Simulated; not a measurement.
# Pd: phonon dispersion

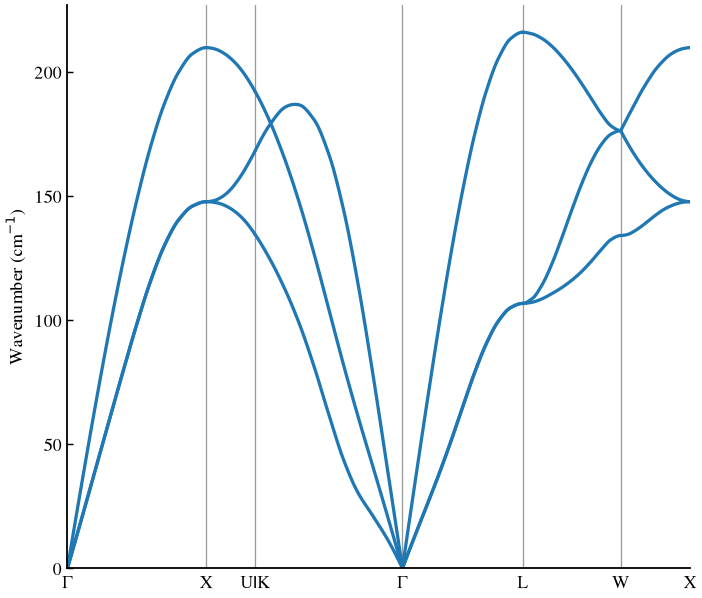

Palladium (Pd), cubic, space group Fm3̄m (No. 225), a = 3.945 Å. The plot shows phonons computed with PBE by density-functional perturbation theory on 6 × 6 × 6 wavevectors (a plane-wave cutoff of 420 eV and 18 × 18 × 18 k-points), at the computed lattice constants.

One atom in the primitive cell leaves just the three acoustic branches. On the lines shown the spectrum ends at 216 cm⁻¹, at L. Along Γ–X, for example, the two lowest branches coincide: they are the transverse acoustic pair, which reaches 148 cm⁻¹ at X. The slopes of the acoustic branches next to Γ give speeds of sound towards X of 2.3 km/s for the two transverse waves and 3.9 km/s for the longitudinal one.

Cost of the run (DFPT phonons and electron-phonon coupling, PBE, Pd, 1 atom, k-mesh 18×18×18, cutoff 420 eV, q-mesh 6×6×6, dense mesh 24×24×24): 13 min of wall time on 4 threads of Arm Neoverse V2, shared host.
